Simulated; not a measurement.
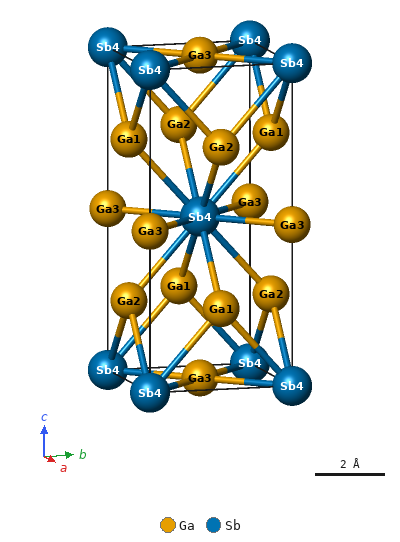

Figure 1. The structure (ball-and-stick view of the cell 2 times as large as that of the calculation, set on its symmetry axes, seen slightly off an axis; atoms are numbered from 1 in the order of the input). An atom can appear more than once, as a periodic image.

**Ga3Sb: single-point calculation**

System: Ga3Sb (I4/mmm, 4 atoms in the cell).
Method: DFT PBEsol, scalar-relativistic, plane waves, PAW, no spin polarisation.

The structure derives from a Materials Project entry. Figures and captions count atoms from 1; the log counts them from 0 in places.

## Input file
```yaml
crystal:
  lattice:
    - [-2.158799, 2.158799, 4.760484]
    - [2.158799, -2.158799, 4.760484]
    - [2.158799, 2.158799, -4.760484]
  atoms:
    - { symbol: Ga, position: [0.75, 0.25, 0.5] }
    - { symbol: Ga, position: [0.25, 0.75, 0.5] }
    - { symbol: Ga, position: [0.5, 0.5, 0.0] }
    - { symbol: Sb, position: [0.0, 0.0, 0.0] }
basis:
  ecutwfc: 420
kpoints:
  mp_grid: { grid: [6, 6, 6] }
hamiltonian:
  xc: pbesol
scf:
  occupations: { method: gaussian, width: 0.1 }
output:
  forces: true
  stress: true
  eigenvalues: true
```

Launched with:
```bash
dft run input.yaml --threads 2 --pin off --max-ram 5120MiB --backend cpu --events-out ev --progress --plain --runs-dir out
```

## Log
```
Engine: dft, x86_64-unknown-linux-gnu
Pseudopotentials: kind: paw
Pseudopotential: Ga, paw, valence charge 13, recommended cutoff 420 eV (normal), Ga.paw
Pseudopotential: Sb, paw, valence charge 15, recommended cutoff 420 eV (normal), Sb.paw
Functional definition: PBEsol
  exchange = pbesol_x
  correlation = pbesol_c
Crystal: 4 atoms, lattice volume = 88.743 Å³
Basis set: ecut = 420 eV, 1743 PW (Γ), exchange–correlation on 80×80×80 points (8 copies of the dense FFT grid, shifted against one another)
Bands: 33, of which v1, the nominal top of the filled ones, is band 27 counted from 1 (26 counted from 0)
Symmetry: 16 space group operations
Space group: I4/mmm (ITA 139), of the structure as read, at distance tolerance 4.5e-5 Å
k-points: 30 of 216
Non-local potential: Ga, projectors of the file, l = 0: 2, l = 1: 2, l = 2: 3, l = 3: 1
Non-local potential: Sb, projectors of the file, l = 0: 2, l = 1: 2, l = 2: 2, l = 3: 2
PAW form: soft (Blöchl's): semilocal exchange-correlation on the pseudo side does not see the compensation charge
PAW frozen core: Ga, regenerated for the run's functional, and the local potential with it (the file was generated under x = pbe(κ = 0.804, μ = 0.2195149727645171), c = pbe(β = 0.06672455060314922))
PAW frozen core: Sb, regenerated for the run's functional, and the local potential with it (the file was generated under x = pbe(κ = 0.804, μ = 0.2195149727645171), c = pbe(β = 0.06672455060314922))
PAW one-centre angular grid: Ga, 590 points (default); XC on 64 Gauss nodes
PAW one-centre angular grid: Sb, 590 points (default); XC on 64 Gauss nodes
Initial density: superposition of atomic densities (neutral atoms: chi_scale 0, normalization atom), corrected by the library's trained network
Initial wavefunctions: pseudopotential atomic-orbital guess
Functional: x = pbesol(κ = 0.804, μ = 0.12345679012345678), c = pbesol(β = 0.046)
SCF iter   1: F=—  HF=-17637.332585 eV  |F-HF|=—  |Δ(HF+E_count)|=         —  Δρ=2.07e-3  dr2=2.66e-3  ethr=1.77e-3  ⟨swp⟩=6.9  Hψ=4059  notcnv=0  defer=2
preconditioner: auto → Resta (q_TF=auto, 2.512 Å⁻¹)  ε∞=3.7  [insulator: Δε(μ)=0.114 eV  Ē_g=17.658 eV  σ=0.100 eV  W_gap=0.56  n_scr=30 (ndim 8)  ℏωp=29.0 eV  f_vac=0.000  D(μ)=1.13/eV (n_scr^D=2)  ε∞_Penn≈3.7]
SCF iter   2: F=—  HF=-17637.329076 eV  |F-HF|=—  |Δ(HF+E_count)|=   3.51e-3  Δρ=1.05e-3  dr2=6.74e-4  ethr=4.93e-6  ⟨swp⟩=2.0  Hψ=1854  notcnv=0  defer=2
SCF iter   3: F=—  HF=-17637.328898 eV  |F-HF|=—  |Δ(HF+E_count)|=   1.78e-4  Δρ=4.06e-4  dr2=1.37e-4  ethr=1.25e-6  ⟨swp⟩=2.0  Hψ=1727  notcnv=0  defer=2
SCF iter   4: F=—  HF=-17637.328864 eV  |F-HF|=—  |Δ(HF+E_count)|=   3.42e-5  Δρ=1.05e-4  dr2=9.54e-6  ethr=2.54e-7  ⟨swp⟩=2.1  Hψ=1620  notcnv=0  defer=2
SCF iter   5: F=—  HF=-17637.328866 eV  |F-HF|=—  |Δ(HF+E_count)|=   2.16e-6  Δρ=3.33e-5  dr2=8.80e-7  ethr=1.77e-8  ⟨swp⟩=2.0  Hψ=1754  notcnv=0  defer=2
SCF iter   6: F=—  HF=-17637.328866 eV  |F-HF|=—  |Δ(HF+E_count)|=   3.68e-7  Δρ=1.49e-5  dr2=1.14e-7  ethr=1.63e-9  ⟨swp⟩=2.0  Hψ=1763  notcnv=0  defer=2
SCF iter   7: F=-17637.328865 eV  HF=-17637.328865 eV  |F-HF|=3.35e-8  |Δ(HF+E_count)|=   5.14e-8  Δρ=4.55e-6  dr2=1.26e-8  ethr=1.85e-10  ⟨swp⟩=7.3  Hψ=3975  notcnv=0
SCF 1 converged in 7 iterations: F = -17637.328865 eV  dr2 = 1.26e-8
  greatest PAW one-centre occupation: 0.996 electrons in one spin orbital (limit 2), on the Sb atom at site 3 (counted from 0), in its partial waves of l = 2
SCF converged after 7 iterations
Free energy (F): -17637.328865 eV
Harris-Foulkes:  -17637.328865 eV  (|F-HF|=3.35e-8)
Internal energy: -17637.323210 eV  (E = F + TS)
E sigma→0 (E₀):  -17637.326038 eV
Entropy (-TS):   -0.005656 eV (-1.414 meV/atom)
Fermi energy:    9.355488 eV
--- Per-component energies (eV) ---
  E_band       = -290.560865
  E_kinetic    = 549.064404
  E_local      = -6980.418218  (includes V_loc(G=0)·N_el)
  E_nonlocal   = 1631.813983
  E_hartree    = 3242.278484
  E_xc         = -343.582844
  E_vxc        = -270.647931  (∫ρ·V_xc dr)
  E_paw        = -10334.684207  (= ΣΔE_a)
  E_vpaw       = -1704.924664  (= ΣTr[D̂ρ^β])
  E_aug_tail   = -0.000330  (compensation charges beyond the density's cutoff)
  E_ewald      = -5404.715273
  E_core_change = 2.920790  (= ΣΔE_core)
  E_smearing   = -0.005656  (= −TS)
  E_closure    = 0.000000  (closes the sum)
  Σ components = -17637.328865   (vs F -17637.328865, Δ=0.00e0)
--- Forces (eV/Å), atoms counted from 1 ---
  atom   1  Ga     0.00000000     0.00000000     0.00000000
  atom   2  Ga     0.00000000     0.00000000     0.00000000
  atom   3  Ga     0.00000000     0.00000000     0.00000000
  atom   4  Sb    -0.00000000    -0.00000000     0.00000000
  max |Σ_I F_I| component: 8.67e-18 eV/Å
--- Stress (GPa, compression-positive) ---
       -2.255336       0.000000       0.000000
        0.000000      -2.255336      -0.000000
        0.000000       0.000000      -4.999481
  P = ⅓ Tr σ = -3.1701 GPa (-31.701 kbar)
--- Band table (eV; the first three rows and the last of 30) ---
  k-point 0: bands = ["-19.6342", "-19.6258", "-19.6258", "-19.6106", "-19.6099", "-5.4965", "-5.4520", "-5.4345", "-5.4026", "-5.4026", "-5.3930", "-5.3930", "-5.3778", "-5.3692", "-5.3598", "-5.3032", "-5.2888", "-5.2888", "-5.2732", "-5.2081", "-2.1411", "3.9737", "5.5489", "6.3831", "7.4710", "7.6271", "7.6271", "9.1213", "9.1213", "10.3461", "10.6226", "13.8368", "13.8368"]
  k-point 1: bands = ["-19.6335", "-19.6261", "-19.6260", "-19.6111", "-19.6082", "-5.4735", "-5.4337", "-5.4216", "-5.4103", "-5.4028", "-5.3918", "-5.3892", "-5.3648", "-5.3566", "-5.3500", "-5.3183", "-5.3128", "-5.2935", "-5.2886", "-5.2383", "-1.7320", "3.6128", "5.5537", "5.9375", "5.9433", "6.4363", "7.5229", "9.6948", "10.8317", "11.5666", "12.4526", "12.6766", "14.3533"]
  k-point 2: bands = ["-19.6322", "-19.6267", "-19.6265", "-19.6125", "-19.6048", "-5.4652", "-5.4355", "-5.4135", "-5.4043", "-5.3934", "-5.3863", "-5.3816", "-5.3755", "-5.3464", "-5.3344", "-5.3231", "-5.3210", "-5.3106", "-5.3073", "-5.2560", "-0.5869", "2.8018", "4.6971", "5.1622", "5.4355", "5.7489", "7.4260", "7.7633", "12.0511", "13.0991", "14.2840", "14.9613", "15.3911"]
  k-point 29: bands = ["-19.6341", "-19.6257", "-19.6257", "-19.6106", "-19.6100", "-5.4897", "-5.4814", "-5.4651", "-5.4651", "-5.4111", "-5.4111", "-5.3759", "-5.3481", "-5.3186", "-5.3186", "-5.2933", "-5.2933", "-5.2753", "-5.2725", "-5.2081", "-1.2292", "0.6606", "5.6056", "6.4821", "6.4821", "6.9708", "11.4167", "12.0027", "12.0027", "13.2636", "13.3557", "13.7023", "15.1401"]
```

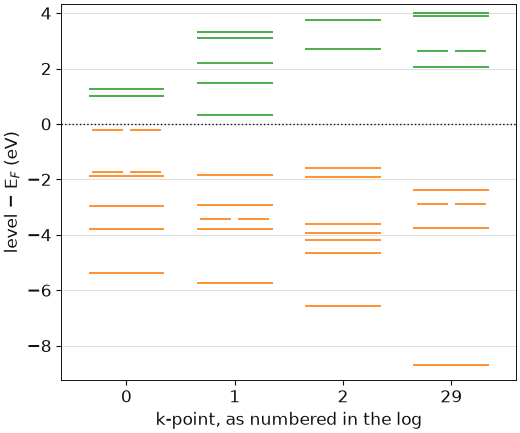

Figure 2. Kohn–Sham levels near the Fermi level (dotted) at the few k-points that the log prints; levels within 0.02 eV of each other stand side by side. The system is metallic on the full mesh.

## Summary

```csv
quantity,value
outcome,converged
space group (tolerance 0.01 Å),I4/mmm (139)
electrons treated,54
free energy,−17637.3289 eV
Fermi energy,9.355 eV
gap on the k-point mesh,none (metallic)
pressure,−3.17 GPa
largest force (length of the vector),under 0.001 eV/Å
hardware,"2 threads of Intel Xeon @ 2.50GHz (Skylake/Cascade Lake), 189 GiB of memory available, shared host"
wall time,5.6 s (CPU time 10 s)
peak memory,0.44 GiB
```
